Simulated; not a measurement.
**Geometry relaxation, with input and output: Hf8O19 (part 5 of 6)**

The same run, continued: Hf8O19 (slab, 27 atoms in the cell); DFT PBE+D3(BJ), scalar-relativistic, plane waves, PAW, no spin polarisation; cutoff 420 eV, 3×3×1 k-mesh, Gaussian smearing of 0.05 eV. The structure derives from an entry of the Crystallography Open Database. The input holds or restrains some coordinates. It belongs to a series of runs on one base structure; here: 1 O3 a cell, donor, over a bridge O-Hf site.

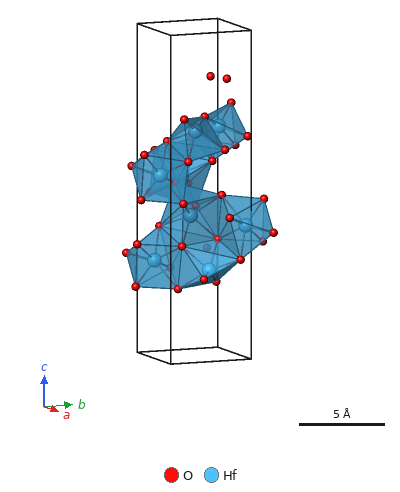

*The geometry at step 25 of the log (polyhedral view of the cell of the calculation, with the vacuum cut short, seen slightly off an axis; polyhedra are completed across the faces of the cell).*

Trajectory as extended XYZ, continued
```
27
Lattice="5.1261 0.0000 0.0000 0.0000 5.2022 0.0000 0.0000 0.0000 29.9563" Properties=species:S:1:pos:R:3:forces:R:3 step=18 energy=-136584.95158
O     3.2540    1.2585    8.0000   -0.2470   0.2113   1.3053
O     2.7483    3.9437    8.2180    1.4505   0.1792   0.8056
O     0.9393    1.7470    8.9365   -0.6297   0.3012  -0.0567
Hf    4.3290    2.8219    9.1985   -1.2307  -1.1532  -0.6287
Hf    2.1113    0.2208    9.6359    0.5098   0.2094  -2.3946
O     0.3749    4.3481    9.8980   -0.2514  -0.0691  -0.0730
O     3.6921    1.3426   10.6164    0.2629   0.4806   0.4487
O     3.1863    3.8596   10.8345    0.2243  -0.2065   0.8832
O     1.3774    0.8541   11.5529   -0.0848   0.1179   0.4944
Hf    4.7671    4.9814   11.8150    0.1013   0.0866  -0.5327
Hf    2.5494    2.3803   12.2523    0.1271  -0.2655  -0.6692
O     0.8130    3.4552   12.5144    0.0115  -0.1142   0.4574
O     4.1210    1.2368   13.2370   -0.0773   0.0336   0.0123
O     3.6389    3.9104   13.5333   -0.0685   0.0250   0.1138
O     1.7984    1.6954   14.1460    0.0180  -0.0458   0.0843
Hf    0.1122    2.7912   14.4483   -0.0991   0.1430   0.0085
Hf    2.9818    0.2072   14.8715    0.1140   0.0202  -0.1251
O     1.2571    4.3035   15.2141    0.0226  -0.0784   0.0391
O     4.5238    1.3324   15.8076   -0.2433   0.1361  -0.0597
O     4.0830    3.8760   16.3092    0.0474  -0.0249  -0.1693
O     2.1191    0.9766   16.7345   -0.1579  -0.0159  -0.1254
Hf    0.5376    5.0075   17.1596    0.1988  -0.1209   0.3787
Hf    3.3183    2.3264   17.4610   -0.0014  -0.0276   0.0031
O     1.7414    3.5525   17.9922   -0.2928   0.2710  -0.0688
O    -0.6122    6.2337   18.3950    0.2908  -0.0782  -0.0885
O     0.9341    4.9963   20.4147   -0.0077  -0.0626   0.0191
O     0.3839    4.2546   21.2068    0.0129   0.0475  -0.0624
27
Lattice="5.1261 0.0000 0.0000 0.0000 5.2022 0.0000 0.0000 0.0000 29.9563" Properties=species:S:1:pos:R:3:forces:R:3 step=20 energy=-136584.99775
O     3.2540    1.2585    8.0000   -0.2466   0.2139   1.3105
O     2.7483    3.9437    8.2180    1.4510   0.1782   0.8125
O     0.9393    1.7470    8.9365   -0.6292   0.3022  -0.0548
Hf    4.3290    2.8219    9.1985   -1.2388  -1.1691  -0.6453
Hf    2.1113    0.2208    9.6359    0.5190   0.2212  -2.4148
O     0.3749    4.3481    9.8980   -0.2623  -0.0636  -0.0428
O     3.6921    1.3426   10.6164    0.2599   0.4757   0.4229
O     3.1863    3.8596   10.8345    0.2386  -0.2036   0.9083
O     1.3774    0.8541   11.5529   -0.1070   0.1113   0.4862
Hf    4.7671    4.9814   11.8150    0.0830   0.1895  -0.5825
Hf    2.5494    2.3803   12.2523    0.0553  -0.2847  -0.7091
O     0.8130    3.4552   12.5144   -0.1326   0.0456   0.4965
O     4.1061    1.2489   13.2302   -0.0049  -0.0478   0.0236
O     3.6263    3.9233   13.5408   -0.0014   0.0264   0.0532
O     1.7716    1.6998   14.1390   -0.0396   0.0027   0.0347
Hf    0.1010    2.8270   14.4527    0.0563   0.0550  -0.0564
Hf    2.9693    0.2345   14.8644    0.0006   0.0059  -0.0425
O     1.2570    4.3114   15.2489   -0.0133  -0.0423  -0.0227
O     4.4508    1.4027   15.7924    0.0051   0.1032   0.0400
O     4.0658    3.9466   16.3178    0.0056  -0.0613   0.0038
O     2.0702    1.0538   16.7154   -0.0558   0.0253   0.0439
Hf    0.5337    5.0587   17.1902    0.0205  -0.0276  -0.0403
Hf    3.2958    2.3821   17.4463    0.0832  -0.0247  -0.0547
O     1.7198    3.6390   18.0168   -0.0151  -0.0280   0.0051
O    -0.5825    6.3345   18.3738   -0.0269   0.0196   0.0139
O     1.0131    4.8566   20.2912    0.2070   0.1544  -0.1755
O     0.2150    4.2507   20.9736   -0.2116  -0.1760   0.1860
27
Lattice="5.1261 0.0000 0.0000 0.0000 5.2022 0.0000 0.0000 0.0000 29.9563" Properties=species:S:1:pos:R:3:forces:R:3 step=21 energy=-136585.00143
O     3.2540    1.2585    8.0000   -0.2472   0.2129   1.3069
O     2.7483    3.9437    8.2180    1.4510   0.1786   0.8113
O     0.9393    1.7470    8.9365   -0.6290   0.3014  -0.0549
Hf    4.3290    2.8219    9.1985   -1.2357  -1.1669  -0.6430
Hf    2.1113    0.2208    9.6359    0.5163   0.2207  -2.4118
O     0.3749    4.3481    9.8980   -0.2611  -0.0651  -0.0470
O     3.6921    1.3426   10.6164    0.2613   0.4773   0.4258
O     3.1863    3.8596   10.8345    0.2374  -0.2065   0.9094
O     1.3774    0.8541   11.5529   -0.1052   0.1164   0.4878
Hf    4.7671    4.9814   11.8150    0.0717   0.1933  -0.5772
Hf    2.5494    2.3803   12.2523    0.0656  -0.2906  -0.6779
O     0.8130    3.4552   12.5144   -0.1264   0.0516   0.4598
O     4.1055    1.2461   13.2314   -0.0034  -0.0048  -0.0064
O     3.6258    3.9252   13.5425    0.0060  -0.0079  -0.0097
O     1.7705    1.7007   14.1409   -0.0123   0.0076  -0.0191
Hf    0.1045    2.8324   14.4500   -0.0057   0.0211   0.0361
Hf    2.9723    0.2387   14.8624    0.0149   0.0083   0.0695
O     1.2599    4.3133   15.2446    0.0030  -0.0235  -0.0505
O     4.4519    1.4125   15.7947   -0.0102   0.0217  -0.0557
O     4.0691    3.9447   16.3150    0.0054   0.0029  -0.0475
O     2.0713    1.0549   16.7178   -0.0062   0.0037  -0.0247
Hf    0.5404    5.0510   17.1830    0.0288  -0.0095   0.1162
Hf    3.3072    2.3767   17.4431    0.0268  -0.0254   0.0441
O     1.7220    3.6338   18.0166   -0.0216   0.0148  -0.0188
O    -0.5755    6.3257   18.3721   -0.0162  -0.0075   0.0053
O     1.0023    4.7858   20.3917   -0.0233  -0.0274  -0.0176
O     0.1768    4.1491   21.0186    0.0155   0.0030  -0.0104
27
Lattice="5.1261 0.0000 0.0000 0.0000 5.2022 0.0000 0.0000 0.0000 29.9563" Properties=species:S:1:pos:R:3:forces:R:3 step=23 energy=-136585.00701
O     3.2540    1.2585    8.0000   -0.2463   0.2142   1.3106
O     2.7483    3.9437    8.2180    1.4519   0.1786   0.8155
O     0.9393    1.7470    8.9365   -0.6295   0.3009  -0.0527
Hf    4.3290    2.8219    9.1985   -1.2345  -1.1706  -0.6546
Hf    2.1113    0.2208    9.6359    0.5143   0.2241  -2.4261
O     0.3749    4.3481    9.8980   -0.2621  -0.0645  -0.0404
O     3.6921    1.3426   10.6164    0.2618   0.4780   0.4370
O     3.1863    3.8596   10.8345    0.2371  -0.2099   0.9251
O     1.3774    0.8541   11.5529   -0.1043   0.1236   0.4930
Hf    4.7671    4.9814   11.8150    0.0672   0.2067  -0.5861
Hf    2.5494    2.3803   12.2523    0.0746  -0.3118  -0.6660
O     0.8130    3.4552   12.5144   -0.1181   0.0530   0.4629
O     4.1044    1.2445   13.2325    0.0041   0.0202  -0.0014
O     3.6276    3.9264   13.5451   -0.0005  -0.0126  -0.0129
O     1.7690    1.6991   14.1414    0.0145  -0.0039  -0.0046
Hf    0.1084    2.8384   14.4510   -0.0219  -0.0197   0.0033
Hf    2.9773    0.2419   14.8654   -0.0081   0.0043  -0.0018
O     1.2676    4.3118   15.2440    0.0089   0.0188   0.0235
O     4.4533    1.4199   15.7950   -0.0016  -0.0278   0.0002
O     4.0797    3.9441   16.3157    0.0080   0.0234   0.0099
O     2.0752    1.0541   16.7231    0.0108  -0.0164  -0.0117
Hf    0.5537    5.0406   17.1928   -0.0152   0.0175  -0.0049
Hf    3.3247    2.3674   17.4436   -0.0144  -0.0135   0.0196
O     1.7315    3.6221   18.0138    0.0159  -0.0004  -0.0012
O    -0.5690    6.3123   18.3768    0.0035   0.0089  -0.0115
O     0.8952    4.6352   20.3295   -0.2771  -0.2700   0.2094
O     0.1201    3.9167   20.9476    0.2610   0.2490  -0.2339
27
Lattice="5.1261 0.0000 0.0000 0.0000 5.2022 0.0000 0.0000 0.0000 29.9563" Properties=species:S:1:pos:R:3:forces:R:3 step=24 energy=-136585.01245
O     3.2540    1.2585    8.0000   -0.2448   0.2162   1.3165
O     2.7483    3.9437    8.2180    1.4530   0.1789   0.8211
O     0.9393    1.7470    8.9365   -0.6303   0.3001  -0.0496
Hf    4.3290    2.8219    9.1985   -1.2351  -1.1754  -0.6693
Hf    2.1113    0.2208    9.6359    0.5140   0.2270  -2.4464
O     0.3749    4.3481    9.8980   -0.2638  -0.0619  -0.0298
O     3.6921    1.3426   10.6164    0.2614   0.4771   0.4498
O     3.1863    3.8596   10.8345    0.2367  -0.2122   0.9383
O     1.3774    0.8541   11.5529   -0.1033   0.1270   0.5035
Hf    4.7671    4.9814   11.8150    0.0688   0.2114  -0.6104
Hf    2.5494    2.3803   12.2523    0.0784  -0.3184  -0.6828
O     0.8130    3.4552   12.5144   -0.1094   0.0497   0.4677
O     4.1047    1.2446   13.2329    0.0057   0.0209  -0.0030
O     3.6287    3.9261   13.5454   -0.0045  -0.0109  -0.0172
O     1.7691    1.6981   14.1417    0.0181  -0.0006  -0.0062
Hf    0.1100    2.8396   14.4507   -0.0265  -0.0334   0.0034
Hf    2.9793    0.2422   14.8639   -0.0079   0.0025   0.0064
O     1.2718    4.3104   15.2431    0.0032   0.0205   0.0255
O     4.4554    1.4199   15.7951    0.0053  -0.0411  -0.0190
O     4.0851    3.9422   16.3151    0.0089   0.0253   0.0063
O     2.0784    1.0502   16.7232    0.0223  -0.0164  -0.0129
Hf    0.5597    5.0351   17.1931   -0.0330   0.0231  -0.0197
Hf    3.3329    2.3612   17.4404   -0.0244  -0.0019   0.0356
O     1.7380    3.6141   18.0073    0.0111   0.0064   0.0163
O    -0.5646    6.3061   18.3747    0.0196   0.0079   0.0066
O     0.8127    4.5156   20.2878   -0.3132  -0.3026   0.2191
O     0.0231    3.7720   20.8598    0.2899   0.2806  -0.2494
27
Lattice="5.1261 0.0000 0.0000 0.0000 5.2022 0.0000 0.0000 0.0000 29.9563" Properties=species:S:1:pos:R:3:forces:R:3 step=25 energy=-136585.02254
O     3.2540    1.2585    8.0000   -0.2437   0.2169   1.3199
O     2.7483    3.9437    8.2180    1.4534   0.1799   0.8249
O     0.9393    1.7470    8.9365   -0.6317   0.2989  -0.0446
Hf    4.3290    2.8219    9.1985   -1.2305  -1.1820  -0.6836
Hf    2.1113    0.2208    9.6359    0.5105   0.2329  -2.4673
O     0.3749    4.3481    9.8980   -0.2659  -0.0586  -0.0172
O     3.6921    1.3426   10.6164    0.2609   0.4751   0.4645
O     3.1863    3.8596   10.8345    0.2365  -0.2148   0.9522
O     1.3774    0.8541   11.5529   -0.1030   0.1302   0.5176
Hf    4.7671    4.9814   11.8150    0.0720   0.2152  -0.6332
Hf    2.5494    2.3803   12.2523    0.0798  -0.3193  -0.7055
O     0.8130    3.4552   12.5144   -0.1084   0.0438   0.4880
O     4.1053    1.2455   13.2335    0.0061   0.0135   0.0027
O     3.6288    3.9259   13.5456   -0.0023  -0.0050   0.0001
O     1.7701    1.6980   14.1425    0.0055   0.0047   0.0027
Hf    0.1099    2.8389   14.4513   -0.0108  -0.0222  -0.0050
Hf    2.9793    0.2419   14.8639   -0.0041  -0.0021   0.0119
O     1.2723    4.3104   15.2456    0.0073   0.0103   0.0106
O     4.4572    1.4171   15.7959    0.0164  -0.0157  -0.0095
O     4.0884    3.9431   16.3183   -0.0063  -0.0072   0.0048
O     2.0828    1.0480   16.7258    0.0198  -0.0027  -0.0113
Hf    0.5617    5.0365   17.1951   -0.0191   0.0043  -0.0140
Hf    3.3372    2.3603   17.4426   -0.0310   0.0163   0.0308
O     1.7434    3.6141   18.0082    0.0082   0.0048   0.0031
O    -0.5582    6.3093   18.3778    0.0153   0.0104  -0.0050
O     0.7302    4.4253   20.2455   -0.1990  -0.1913   0.1112
O    -0.0837    3.6594   20.7445    0.1590   0.1592  -0.1451
27
Lattice="5.1261 0.0000 0.0000 0.0000 5.2022 0.0000 0.0000 0.0000 29.9563" Properties=species:S:1:pos:R:3:forces:R:3 step=27 energy=-136585.05160
O     3.2540    1.2585    8.0000   -0.2420   0.2188   1.3264
O     2.7483    3.9437    8.2180    1.4545   0.1805   0.8312
O     0.9393    1.7470    8.9365   -0.6327   0.2978  -0.0399
Hf    4.3290    2.8219    9.1985   -1.2288  -1.1890  -0.7022
Hf    2.1113    0.2208    9.6359    0.5087   0.2380  -2.4933
O     0.3749    4.3481    9.8980   -0.2685  -0.0548  -0.0022
O     3.6921    1.3426   10.6164    0.2607   0.4726   0.4834
O     3.1863    3.8596   10.8345    0.2367  -0.2187   0.9732
O     1.3774    0.8541   11.5529   -0.1004   0.1369   0.5354
Hf    4.7671    4.9814   11.8150    0.0718   0.2246  -0.6471
Hf    2.5494    2.3803   12.2523    0.0870  -0.3231  -0.7105
O     0.8130    3.4552   12.5144   -0.1021   0.0394   0.4993
O     4.1066    1.2468   13.2350    0.0034   0.0108  -0.0033
O     3.6297    3.9267   13.5482   -0.0013  -0.0057  -0.0095
O     1.7715    1.6986   14.1445    0.0042   0.0082  -0.0079
Hf    0.1115    2.8398   14.4517   -0.0092  -0.0200   0.0120
Hf    2.9812    0.2436   14.8651    0.0049  -0.0002   0.0315
O     1.2755    4.3109   15.2482    0.0013   0.0043  -0.0004
O     4.4611    1.4175   15.7986    0.0199  -0.0154  -0.0292
O     4.0926    3.9442   16.3226   -0.0064  -0.0064  -0.0076
O     2.0888    1.0478   16.7297    0.0167  -0.0056  -0.0146
Hf    0.5660    5.0377   17.1968   -0.0154   0.0111   0.0135
Hf    3.3442    2.3614   17.4460   -0.0241   0.0415   0.0671
O     1.7512    3.6147   18.0073    0.0025   0.0018   0.0018
O    -0.5473    6.3149   18.3786    0.0197  -0.0094  -0.0104
O     0.5598    4.2617   20.1506   -0.1715  -0.1563   0.0319
O    -0.3058    3.4645   20.4935    0.1105   0.1183  -0.1284
27
Lattice="5.1261 0.0000 0.0000 0.0000 5.2022 0.0000 0.0000 0.0000 29.9563" Properties=species:S:1:pos:R:3:forces:R:3 step=28 energy=-136585.07690
O     3.2540    1.2585    8.0000   -0.2422   0.2186   1.3240
O     2.7483    3.9437    8.2180    1.4551   0.1806   0.8318
O     0.9393    1.7470    8.9365   -0.6334   0.2975  -0.0390
Hf    4.3290    2.8219    9.1985   -1.2262  -1.1888  -0.7022
Hf    2.1113    0.2208    9.6359    0.5064   0.2388  -2.4934
O     0.3749    4.3481    9.8980   -0.2685  -0.0553  -0.0021
O     3.6921    1.3426   10.6164    0.2609   0.4724   0.4851
O     3.1863    3.8596   10.8345    0.2367  -0.2192   0.9757
O     1.3774    0.8541   11.5529   -0.0991   0.1389   0.5354
Hf    4.7671    4.9814   11.8150    0.0704   0.2273  -0.6404
Hf    2.5494    2.3803   12.2523    0.0911  -0.3265  -0.6960
O     0.8130    3.4552   12.5144   -0.0965   0.0395   0.4971
O     4.1071    1.2469   13.2355    0.0057   0.0133  -0.0090
O     3.6302    3.9270   13.5495    0.0022  -0.0078  -0.0223
O     1.7721    1.6983   14.1454    0.0087   0.0065  -0.0156
Hf    0.1130    2.8407   14.4519   -0.0152  -0.0270   0.0396
Hf    2.9835    0.2446   14.8659    0.0013   0.0018   0.0572
O     1.2791    4.3094   15.2496    0.0022   0.0104  -0.0062
O     4.4637    1.4183   15.8005    0.0222  -0.0237  -0.0514
O     4.0968    3.9434   16.3240   -0.0095  -0.0038  -0.0063
O     2.0930    1.0463   16.7329    0.0168  -0.0167  -0.0177
Hf    0.5715    5.0338   17.1994   -0.0340   0.0125   0.0147
Hf    3.3507    2.3596   17.4487   -0.0246   0.0738   0.0959
O     1.7560    3.6100   18.0052    0.0127  -0.0090   0.0121
O    -0.5420    6.3115   18.3780    0.0303  -0.0146  -0.0108
O     0.4398    4.2056   20.0640   -0.2217  -0.1995   0.0302
O    -0.4363    3.3948   20.3589    0.1495   0.1614  -0.1872
27
Lattice="5.1261 0.0000 0.0000 0.0000 5.2022 0.0000 0.0000 0.0000 29.9563" Properties=species:S:1:pos:R:3:forces:R:3 step=30 energy=-136585.16761
O     3.2540    1.2585    8.0000   -0.2427   0.2180   1.3241
O     2.7483    3.9437    8.2180    1.4541   0.1801   0.8283
O     0.9393    1.7470    8.9365   -0.6320   0.2984  -0.0432
Hf    4.3290    2.8219    9.1985   -1.2291  -1.1856  -0.6917
Hf    2.1113    0.2208    9.6359    0.5091   0.2359  -2.4782
O     0.3749    4.3481    9.8980   -0.2671  -0.0569  -0.0102
O     3.6921    1.3426   10.6164    0.2611   0.4720   0.4790
O     3.1863    3.8596   10.8345    0.2377  -0.2201   0.9745
O     1.3774    0.8541   11.5529   -0.0922   0.1445   0.5322
Hf    4.7671    4.9814   11.8150    0.0654   0.2319  -0.5814
Hf    2.5494    2.3803   12.2523    0.0944  -0.3196  -0.6266
O     0.8130    3.4552   12.5144   -0.0919   0.0420   0.4938
O     4.1090    1.2491   13.2374    0.0043   0.0141  -0.0202
O     3.6310    3.9302   13.5540    0.0137  -0.0170  -0.0470
O     1.7749    1.7012   14.1497    0.0135   0.0019  -0.0360
Hf    0.1148    2.8429   14.4553   -0.0133  -0.0230   0.0688
Hf    2.9877    0.2491   14.8721    0.0054   0.0204   0.0799
O     1.2839    4.3116   15.2538    0.0093   0.0105  -0.0066
O     4.4708    1.4213   15.8068    0.0274  -0.0295  -0.0647
O     4.1045    3.9445   16.3301   -0.0257   0.0015  -0.0061
O     2.1050    1.0486   16.7448    0.0101  -0.0315  -0.0006
Hf    0.5799    5.0350   17.2046   -0.0383   0.0306   0.0329
Hf    3.3635    2.3680   17.4660    0.0271   0.1303   0.1164
O     1.7649    3.6077   18.0071   -0.0031  -0.0307   0.0164
O    -0.5258    6.3119   18.3795    0.0362  -0.0481   0.0083
O     0.2990    4.1194   19.8988    0.0223   0.0541  -0.1569
O    -0.6168    3.3078   20.0301   -0.1535  -0.1222  -0.1860
27
Lattice="5.1261 0.0000 0.0000 0.0000 5.2022 0.0000 0.0000 0.0000 29.9563" Properties=species:S:1:pos:R:3:forces:R:3 step=31 energy=-136585.25299
O     3.2540    1.2585    8.0000   -0.2444   0.2163   1.3186
O     2.7483    3.9437    8.2180    1.4532   0.1791   0.8221
O     0.9393    1.7470    8.9365   -0.6304   0.2997  -0.0494
Hf    4.3290    2.8219    9.1985   -1.2323  -1.1775  -0.6715
Hf    2.1113    0.2208    9.6359    0.5120   0.2296  -2.4495
O     0.3749    4.3481    9.8980   -0.2643  -0.0610  -0.0257
O     3.6921    1.3426   10.6164    0.2616   0.4729   0.4645
O     3.1863    3.8596   10.8345    0.2380  -0.2185   0.9613
O     1.3774    0.8541   11.5529   -0.0866   0.1462   0.5188
Hf    4.7671    4.9814   11.8150    0.0582   0.2364  -0.5198
Hf    2.5494    2.3803   12.2523    0.1016  -0.3160  -0.5620
O     0.8130    3.4552   12.5144   -0.0833   0.0456   0.4838
O     4.1104    1.2506   13.2388    0.0046   0.0129  -0.0393
O     3.6323    3.9325   13.5562    0.0187  -0.0219  -0.0629
O     1.7772    1.7027   14.1520    0.0121   0.0048  -0.0469
Hf    0.1169    2.8451   14.4579   -0.0163  -0.0324   0.0804
Hf    2.9910    0.2521   14.8767    0.0037   0.0376   0.0967
O     1.2886    4.3128   15.2561   -0.0035   0.0002  -0.0099
O     4.4769    1.4235   15.8102    0.0293  -0.0476  -0.0577
O     4.1081    3.9438   16.3324   -0.0221   0.0277  -0.0213
O     2.1129    1.0481   16.7538    0.0076  -0.0577   0.0119
Hf    0.5842    5.0335   17.2076   -0.0335   0.0238   0.0534
Hf    3.3735    2.3730   17.4768    0.0391   0.1794   0.1337
O     1.7683    3.6007   18.0062   -0.0257  -0.0317   0.0167
O    -0.5169    6.3079   18.3818    0.0527  -0.0548   0.0525
O     0.2088    4.0875   19.7628    0.1224   0.1609  -0.2739
O    -0.7014    3.2585   19.8590   -0.2729  -0.2546  -0.2242
```

Timing: the PBE+D3(BJ) relaxation behind this (27 atoms in its input) took 19 min on 4 threads of Intel Xeon 6975P-C (Granite Rapids), with a peak memory of 3.3 GiB. Command: `dft run input.yaml --threads 4 --pin off --max-ram 10240MiB --backend cpu --events-out ev --progress --plain --runs-dir out`. The host was shared, so the time is rough. The program was a development build.
